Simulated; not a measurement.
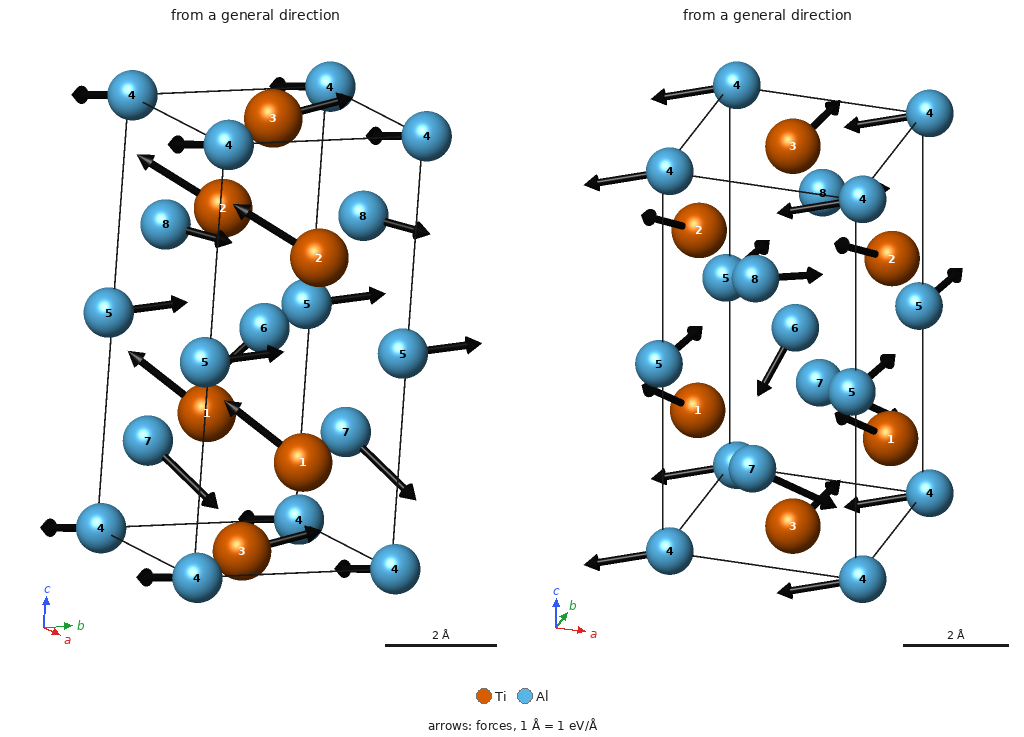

A spheres-only picture of a crystal structure, seen from two general directions. Lines trace the edges of the simulation cell. The arrows are the computed forces on the atoms.

System: Ti$_{3}$Al$_{5}$. The calculation: unnamed code, DFT r2SCAN, scalar-relativistic, plane waves, PAW, with wavefunction cutoff 500 eV, a 10×10×6 grid in reciprocal space, Gaussian smearing of 0.15 eV, no spin polarisation.

Is the structure at rest?

No. The atoms still feel forces of up to about 1.5 eV/Å, far above a usual threshold of 0.01 to 0.03 eV/Å.

What is the mean force per element?

Mean magnitudes: about Ti 1.2 eV/Å, Al 1.2 eV/Å.

Starting structure: a structure listed in the Materials Project. The cell was then strained or its atoms displaced on purpose. The program was used for an electronic-structure calculation on it.

Cost: the r2SCAN single point behind this (8 atoms in its input) took 1.9 min on 2 threads of Intel Xeon Platinum 8259CL (Skylake/Cascade Lake), with a peak memory of 1.5 GiB. The host was shared with other jobs. The program was a development build.
